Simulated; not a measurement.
# The vacancy V_F in KZnF3 (Pm-3m) at charge −1, part 2 of 2

One charge state (−1) of a vacancy in KZnF3 (Pm-3m), run in a cell of 40 host atoms with 1 F taken out.

Plane-wave PAW DFT, r2SCAN and LDA; relaxation and single points of a defect supercell at fixed charge in a uniform background.

So far: Starting point; Geometry, r2SCAN.

## (2) Geometry, r2SCAN (continued)

Level of this step: plane-wave PAW DFT, r2SCAN; relaxation of all atoms of a defect supercell at fixed charge in a uniform background.

The steps of the relaxation:

```tsv
step	energy less that of the first step (eV)	largest force component (eV/Å)
1	0.0000	0.9260
2	-0.2055	0.6657
3	-0.4405	0.4854
4	-0.5569	0.4218
5	-0.7192	0.4108
6	-0.9029	0.3365
7	-1.0294	0.3005
8	-1.1000	0.2807
9	-1.1891	0.2078
10	-1.1021	1.3082
11	-1.2260	0.0294
12	-1.2274	0.0055
```

Relaxation step 10 was tried and not accepted.

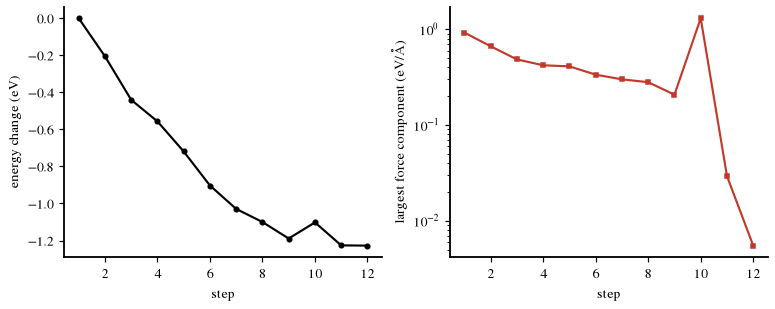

Energy and largest force along the relaxation.

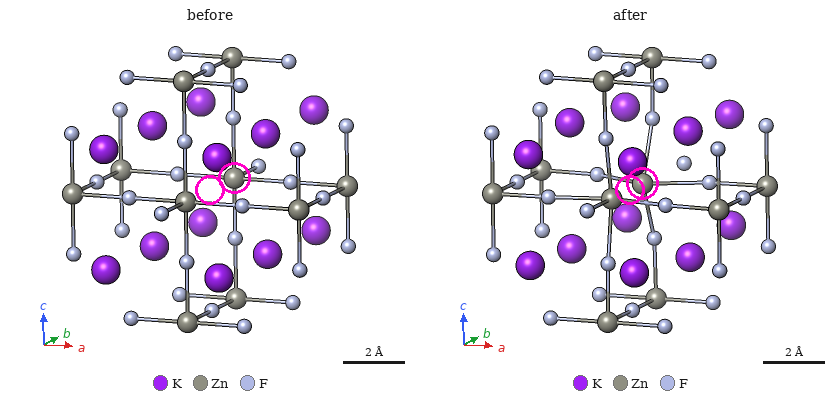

Before and after: the atoms that start within 5 Å of the centre. Zn12, which moves most, is ringed if it is among them. A ring with no atom in it marks the empty centre.

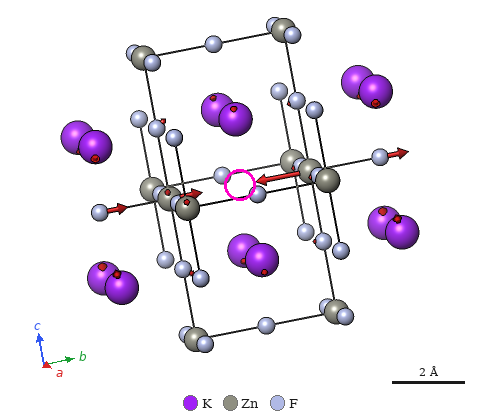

Displacements in the relaxation from the typed sites near the centre, exaggerated, the mean shift taken out; the longest in the cell stands for 0.98 Å. A ring marks the centre wherever it is empty.

The atoms that moved most (Å, from the sites as typed, ahead of the random displacement, the mean shift of all atoms taken out):

```tsv
atom	dx	dy	dz	length
Zn12	0.000	-0.976	0.001	0.976
Zn2	-0.001	0.498	0.000	0.498
F4	-0.001	0.474	0.002	0.474
K1	0.160	-0.011	0.161	0.227
K20	-0.160	-0.011	0.161	0.227
K25	-0.160	-0.011	-0.159	0.226
K6	0.159	-0.011	-0.159	0.225
K15	-0.096	-0.010	0.097	0.136
```

Final coordinates:

```xyz
39
Lattice="8.0936 0.0000 0.0000 0.0000 8.0936 0.0000 0.0000 0.0000 8.0936" Properties=species:S:1:pos:R:3 pbc="T T T"
K     0.1632   -0.0090    0.1603
Zn    2.0263    2.5240    2.0229
F    -0.0741    2.1309    2.0199
F     2.0261    0.4766    2.0246
F     2.0291    2.1294   -0.0771
K     0.1629   -0.0092    3.8872
Zn    2.0271    2.0337    6.0699
F    -0.0156    2.0271    6.0714
F     2.0256   -0.0161    6.0690
F     2.0250    2.1314    4.1234
K    -0.0927    4.0398   -0.0963
Zn    2.0269    5.0967    2.0238
F     0.0177    5.9975    2.0231
F     2.0266    5.9971    0.0145
K    -0.0922    4.0389    4.1425
Zn    2.0274    6.0622    6.0705
F    -0.0045    6.0656    6.0687
F     2.0295    4.0712    6.0700
F     2.0282    5.9965    4.0316
K     3.8909   -0.0086    0.1599
Zn    6.0729    2.0339    2.0224
F     4.1264    2.1306    2.0240
F     6.0729   -0.0158    2.0276
F     6.0717    2.0184   -0.0210
K     3.8904   -0.0092    3.8874
Zn    6.0742    1.9700    6.0689
F     4.0702    2.0232    6.0674
F     6.0774   -0.0081    6.0592
F     6.0759    2.0311    4.0651
K     4.1463    4.0402   -0.0966
Zn    6.0736    6.0622    2.0225
F     4.0356    5.9970    2.0219
F     6.0730    4.0713    2.0156
F     6.0749    6.0740   -0.0100
K     4.1463    4.0395    4.1424
Zn    6.0746    6.1166    6.0691
F     4.0596    6.0695    6.0702
F     6.0731    4.0543    6.0729
F     6.0733    6.0614    4.0544
```

The largest force component ends at 0.0055 eV/Å, within the tolerance of 0.02 eV/Å. The energy fell by 1.23 eV, counted from the randomly displaced start.

The atoms nearest to the centre after the run:

```tsv
atom	distance (Å)
Zn12	1.050
Zn2	1.523
F13	2.798
F19	2.799
F14	2.800
F32	2.802
F3	2.841
F10	2.842
F5	2.844
F22	2.845
```

## (3) Single point

The relaxed structure is kept and the sampling changed to a 2×2×2 shifted mesh. This run also reports how far each state near the gap is spread.

The sampling is now a 2×2×2 shifted mesh.

Input file qm1.point/input.yaml:

```yaml
crystal:
  checkpoint: "../qm1.relax.run"
  host: checkpoint
total_charge: -1
basis:
  ecutwfc: 500
  xc_grid: 2
hamiltonian:
  xc: r2scan
kpoints:
  mp_grid: { grid: [2, 2, 2], shift: [0.5, 0.5, 0.5] }
scf:
  occupations: { method: fermi_dirac, width: 0.01 }
  max_iter: 100
output:
  forces: true
  eigenvalues: true
  charged_corrections:
    epsilon: 2.43
    static_epsilon: 9.81
    defect_position: [0.25, 0.5, 0.25]
  eigenstates: { localisation: true }
  populations: true
  band_densities: [{ bands: [v1, v1] }, { bands: [c1, c1] }]
  write_density: true
  write_potential: true
  volumetric_format: npy
checkpoint:
  read: "../qm1.relax.run"
  write: "../qm1.point.run"
  compress: false
  write_wavefunctions: false
  write_every: 100000
```

Command:

```bash
dft run input.yaml --threads 4 --pin off --max-ram 6594MiB --backend cpu --events-out ev --progress --plain --runs-dir out
```

Numbers of over 12 decimals in the logs are rounded to 6 here.

Output:

```text
[...]
crystal.checkpoint: the structure is that of <dir>, a `relax` run, at its step 12: its result, under r2scan at a charge of -1 e; 39 atoms read, 0 with a starting moment; crystal.structure_sha256 for this input is
[...]
Crystal: 39 atoms, lattice volume = 530.186 Å³
Basis set: ecut = 500 eV, 13397 PW (Γ), exchange–correlation on 120×120×120 points (8 copies of the dense FFT grid, shifted against one another)
Bands: 204, of which v1, the nominal top of the filled ones, is band 165 counted from 1 (164 counted from 0)
Symmetry: 1 space group operations
[...]
k-points: 4 of 8 (time reversal used)
[...]
Stability of the state it starts from, as read at its close in the unpolarized treatment: not read negative (Ritz values of 1 − χ₀K, real part plus size of imaginary part, from 1.0 to 1.5, by its mixing steps under no symmetry)
[...]
SCF iter   8: F=-57603.626134 eV  HF=-57603.626134 eV  |F-HF|=2.40e-8  |Δ(HF+E_count)|=   9.57e-8  Δρ=2.87e-6  dr2=3.99e-8  dr2_τ=1.53e-9  ethr=3.03e-11  ⟨swp⟩=15.0  Hψ=7610  notcnv=0
SCF 1 converged in 8 iterations: F = -57603.626134 eV  dr2 = 3.99e-8
[...]
SCF converged after 8 iterations
Free energy (F): -57603.626134 eV
[...]
Internal energy: -57603.626134 eV  (E = F + TS)
E sigma→0 (E₀):  -57603.626134 eV
Fermi energy:    7.538998 eV
[...]
--- Forces (eV/Å), atoms counted from 1 ---
  atom   1  K      0.01243275     0.00160724     0.01108605
  atom   2  Zn     0.00062387     0.29082817     0.00119814
  atom   3  F     -0.08423558    -0.07554764     0.00060646
  [... 1 atom left out ...]
  atom   5  F     -0.00006688    -0.07445861    -0.08526950
  [... 4 atoms left out ...]
  atom  10  F     -0.00009643    -0.07554568     0.08444635
  [... 1 atom left out ...]
  atom  12  Zn    -0.00025087    -0.28266097    -0.00171107
  atom  13  F     -0.07362493     0.07616614     0.00074726
  atom  14  F      0.00037418     0.07811679    -0.07504556
  [... 4 atoms left out ...]
  atom  19  F     -0.00092616     0.07752250     0.07669511
  [... 2 atoms left out ...]
  atom  22  F      0.08508221    -0.07532031     0.00065015
  [... 9 atoms left out ...]
  atom  32  F      0.07574239     0.07728802     0.00017974
  [... 7 atoms left out ...]
  max |Σ_I F_I| component: 4.71e-3 eV/Å
--- Charged-cell corrections in eV (Makov–Payne, q = -1.000 e, ε = 2.430 of the electrons, 9.810 with the ions) ---
[...]
E_corr1          = +1.038670  (monopole, q²α_M/2εL)
  F Makov-Payne    = n/a  (the rows are of the electrons' constant alone; dft place-levels tells what screens the charge)
[...]
--- Band table (eV) ---
[...]
[... further k-points left out ...]
--- Löwdin populations: 39 sites ---
  site symbol       q [e]
     0      K      8.1814
     1     Zn     10.8010
     2      F      7.7567
  [... 1 atom left out ...]
     4      F      7.7567
  [... 4 atoms left out ...]
     9      F      7.7567
  [... 1 atom left out ...]
    11     Zn     11.0666
    12      F      7.7631
    13      F      7.7631
  [... 4 atoms left out ...]
    18      F      7.7631
  [... 2 atoms left out ...]
    21      F      7.7567
  [... 9 atoms left out ...]
    31      F      7.7631
  [... 7 atoms left out ...]
  spilling = 0.005016 (of n_electrons = 330.000000)
--- Band densities, each state counted as filled ---
  window                                       electrons  max residual (eV)  cut levels
  bands: [v1, v1]                               2.000000            6.1e-10           0
  bands: [c1, c1]                               2.000000             1.8e-4           0
```

The job ended after 48 s (4 threads of Arm Neoverse V2, shared host; peak memory 2.7 GiB).

The column dr2 measures how far the density is from self-consistency, as an energy; F and HF (Harris–Foulkes) agree once it is small.

Under r2SCAN at a 2×2×2 shifted mesh the largest force component on this structure is 0.29 eV/Å, so it isn't at rest in these settings.

From eigenstates.tsv, first k-point; energies on the run's zero. The participation number counts the atoms that a state is spread over, of 39; bands count from 0.

```tsv
spin	band	energy (eV)	occupation	participation	largest share on	share
both	159	3.147	2.00	10.9	Zn36	0.13
both	160	3.174	2.00	13.2	Zn36	0.14
both	161	3.224	2.00	16.1	Zn26	0.11
both	162	3.252	2.00	8.2	F4	0.29
both	163	3.404	2.00	13.5	Zn7	0.14
both	164	5.713	2.00	4.9	Zn12	0.36
both	165	9.365	0.00	29.9	Zn36	0.07
both	166	10.262	0.00	15.4	Zn12	0.17
both	167	10.570	0.00	25.5	Zn16	0.08
both	168	11.169	0.00	24.1	Zn36	0.10
both	169	11.497	0.00	25.3	Zn36	0.09
```

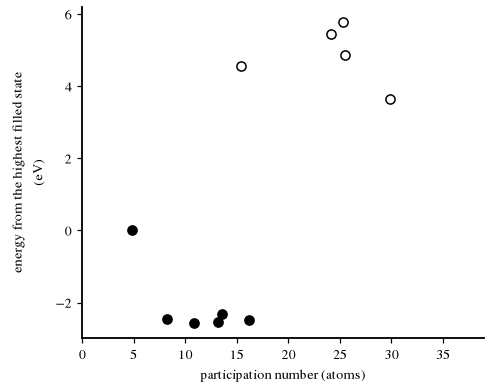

States next to the filling edge at the first k-point: energy against spread. Filled marks are occupied, open marks empty.

Under r2SCAN at the first k-point of a 2×2×2 shifted mesh, the highest filled state is spread over 5 of 39 atoms, and the lowest empty one, 3.65 eV above it, is spread over 30 of 39 atoms.

Löwdin populations of the atoms near the centre, and their excess over far atoms of the same element, which can also hold differences between inequivalent host sites (the log counts sites from 0):

```tsv
atom	distance from the centre (Å)	electrons	excess
Zn12	1.05	11.067	0.653
Zn2	1.52	10.801	0.387
F13	2.80	7.763	0.012
F19	2.80	7.763	0.012
F14	2.80	7.763	0.012
F32	2.80	7.763	0.012
F3	2.84	7.757	0.005
F10	2.84	7.757	0.005
```

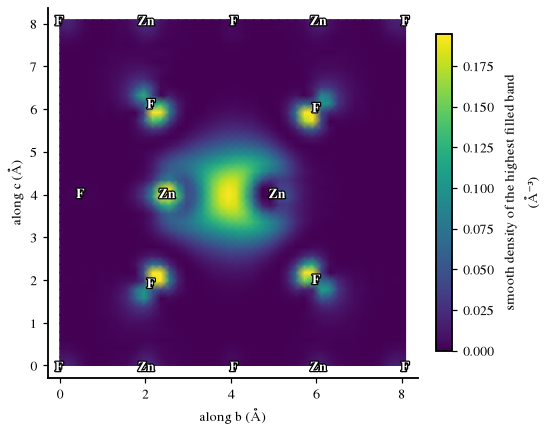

Smooth density of the highest filled band in the bc plane at fractional x = 0.250, through the centre, with atoms of Zn and F within 0.45 Å of it.

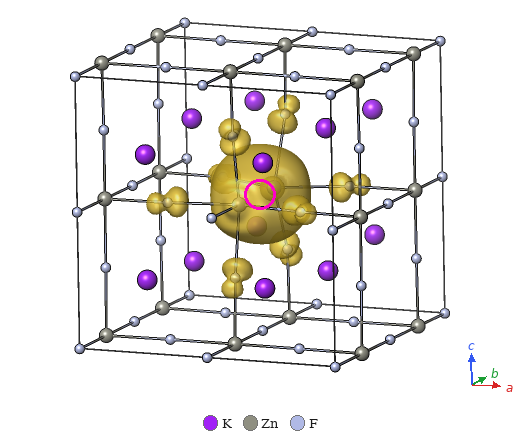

Surface of smooth density of the highest filled band = 0.03 Å⁻³, which holds about 70 % of the integral of its size. A ring marks the centre wherever it is empty.

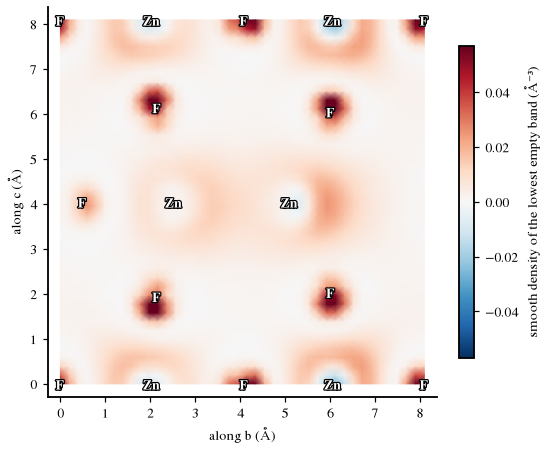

Smooth density of the lowest empty band in the bc plane at fractional x = 0.250, through the centre, with atoms of Zn and F within 0.45 Å of it.

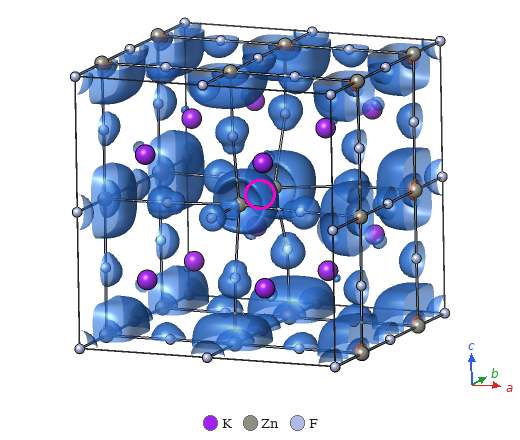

Surfaces of smooth density of the lowest empty band = ±0.0082 Å⁻³, which hold about 50 % of the integral of its size. The two colours are the two signs. A ring marks the centre wherever it is empty.

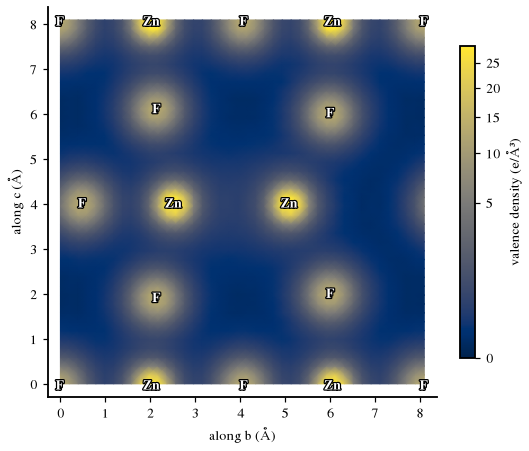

Valence density in the bc plane at fractional x = 0.250, through the centre, with atoms of Zn and F within 0.45 Å of it. It is the smooth field of the valence electrons, not physical close to the nuclei. The colour scale is stretched toward low values.

## (4) Single point on the relaxed structure, LDA

LDA on the same structure is run to see how far the result rests on the functional, though not on the errors that semilocal functionals share; the sampling changes too, to the zone centre alone, so differences hold both changes.

The sampling is now the zone centre alone.

Input file qm1.lda/input.yaml:

```yaml
crystal:
  checkpoint: "../qm1.relax.run"
  host: checkpoint
total_charge: -1
basis:
  ecutwfc: 420
  xc_grid: 2
hamiltonian:
  xc: lda
kpoints:
  mp_grid: { grid: [1, 1, 1] }
scf:
  occupations: { method: fermi_dirac, width: 0.01 }
  max_iter: 100
output:
  forces: true
  eigenvalues: true
  charged_corrections:
    epsilon: 2.43
    static_epsilon: 9.81
    defect_position: [0.25, 0.5, 0.25]
checkpoint:
  write: "../qm1.lda.run"
  compress: false
  write_wavefunctions: false
  write_every: 100000
```

Output:

```text
[...]
Crystal: 39 atoms, lattice volume = 530.186 Å³
Basis set: ecut = 420 eV, 10395 PW (Γ), exchange–correlation on 120×120×120 points (8 copies of the dense FFT grid, shifted against one another)
Bands: 204, of which v1, the nominal top of the filled ones, is band 165 counted from 1 (164 counted from 0)
Symmetry: 1 space group operations
[...]
k-points: 1
[...]
SCF iter   1: F=—  HF=-56225.728282 eV  |F-HF|=—  |Δ(HF+E_count)|=         —  Δρ=3.13e-2  dr2=3.55e0  ethr=1.77e-3  ⟨swp⟩=6.0  Hψ=876  notcnv=0  defer=15
[...]
SCF iter   3: F=—  HF=-56224.622337 eV  |F-HF|=—  |Δ(HF+E_count)|=   5.84e-2  Δρ=3.59e-3  dr2=6.57e-2  ethr=5.04e-5  ⟨swp⟩=3.0  Hψ=287  notcnv=0  defer=19
[...]
E sigma→0 (E₀):  -56224.602864 eV
Fermi energy:    6.572177 eV
[...]
--- Forces (eV/Å), atoms counted from 1 ---
  atom   1  K      0.04371127    -0.00928518     0.04335343
  atom   2  Zn     0.00085044    -0.37644042     0.00115964
  atom   3  F     -0.02089940     0.06310776     0.00064815
  [... 1 atom left out ...]
  atom   5  F     -0.00042266     0.06385405    -0.02310447
  [... 4 atoms left out ...]
  atom  10  F     -0.00029775     0.06330536     0.02181962
  [... 1 atom left out ...]
  atom  12  Zn     0.00011797     0.19436329    -0.00106758
  atom  13  F     -0.03212261    -0.07685229     0.00059787
  atom  14  F      0.00004819    -0.07531725    -0.03345849
  [... 4 atoms left out ...]
  atom  19  F     -0.00104624    -0.07609953     0.03414161
  [... 2 atoms left out ...]
  atom  22  F      0.02365307     0.06333822     0.00048271
  [... 9 atoms left out ...]
  atom  32  F      0.03383613    -0.07598102     0.00018343
  [... 7 atoms left out ...]
  max |Σ_I F_I| component: 2.89e-5 eV/Å
[...]
E_corr1          = +1.038670  (monopole, q²α_M/2εL)
[...]
--- Band table (eV) ---
[...]
[key lines of the parts left out:]
SCF converged after 10 iterations
Free energy (F): -56224.602864 eV
```

Elapsed: 3.7 s, on 4 threads; peak memory 0.62 GiB; 13 s of CPU time.

Under LDA at the zone centre alone the largest force component on this structure is 0.38 eV/Å, so it isn't at rest in these settings. Filled and empty levels lie 3.07 eV apart, against 3.55 eV under r2SCAN at the same k-points.

From the caveats of place-levels on the r2SCAN run of this state at a 2×2×2 shifted mesh, each cut to its opening words:

- charge −1: how wide its charge is, is not read beside other atoms or cores, and a band state would take no correction
- charge −1: its alignment with the host at atomic sites is doubtful: the mean over the far sites moves by +0.1438 eV from their farther parts to their nearer, more than [...]
- charge −1: the host's ions (past the first shell or, of a walk that freed a part, those that it held) aren't shown at rest: they stand up to 0.459 Å off their sites, 0.94 [...]
- charge −1: its displacements don't fall off away from the defect: farther atoms stand 0.05 Å off the host's places

## (5) Outcome

| Quantity | Value |
| --- | --- |
| charge | −1 |
| total moment | none, the run has no spin polarisation |
| energy gained in the first finished relaxation of this state as set up | 1.23 eV, from the randomly displaced start |
| largest displacement from the ideal sites (r2SCAN) | 0.98 Å |
| atoms nearest to the centre (r2SCAN) | Zn 1.05, Zn 1.52, F 2.80, F 2.80, F 2.80, F 2.80, F 2.84, F 2.84, F 2.84, F 2.85 Å |
| correction by place-levels, image charge and alignment (r2SCAN) | 0.33 eV |
| highest filled state at the first k-point | spread over 5 of 39 atoms |
| lowest empty state at the first k-point | 3.65 eV above it, spread over 30 of 39 atoms |

In words: At charge −1 the cell relaxes by 1.23 eV from its start (a figure that depends in part on that start) in its first finished relaxation; after the last one (r2SCAN) atoms stand up to 0.98 Å from the ideal sites; at the first k-point the highest filled state is spread over 5 of 39 atoms and the lowest empty one lies 3.65 eV above it. place-levels (r2SCAN) holds charge −1 at 0 μB, and puts (0/−1) at 3.12 eV (no change of the lowest state) above the valence top, with a gap of 4.64 eV. The energy fell by 1.227 eV from the randomly displaced start; against the sites as typed, Zn12 ends farthest off, by 0.98 Å, once the mean shift is taken out. Under r2SCAN at a 2×2×2 shifted mesh the largest force component on this structure is 0.29 eV/Å, so it isn't at rest in these settings. What this leaves open: the images are only 8.1 Å apart; r2SCAN makes the gap too small and tends to spread out bound carriers; force components of up to 0.29 eV/Å remain in a run at the final settings.

[Logs are printed without paths, hosts, clocks, repeated set-up lines and the standing remarks that a program may print on its own settings, such as how far it seeks lower states.]

[Hosts, paths, dates, database ids (printed as entryN), source tags and the programs' standing remarks are cut or masked in the printed files.]

[A defect's name tells the site on which it was built; relaxed atoms can leave that site.]

[For some hosts the program warned that the k-mesh of the response run may be too coarse for force constants and the static dielectric constant; such warnings are not shown here.]
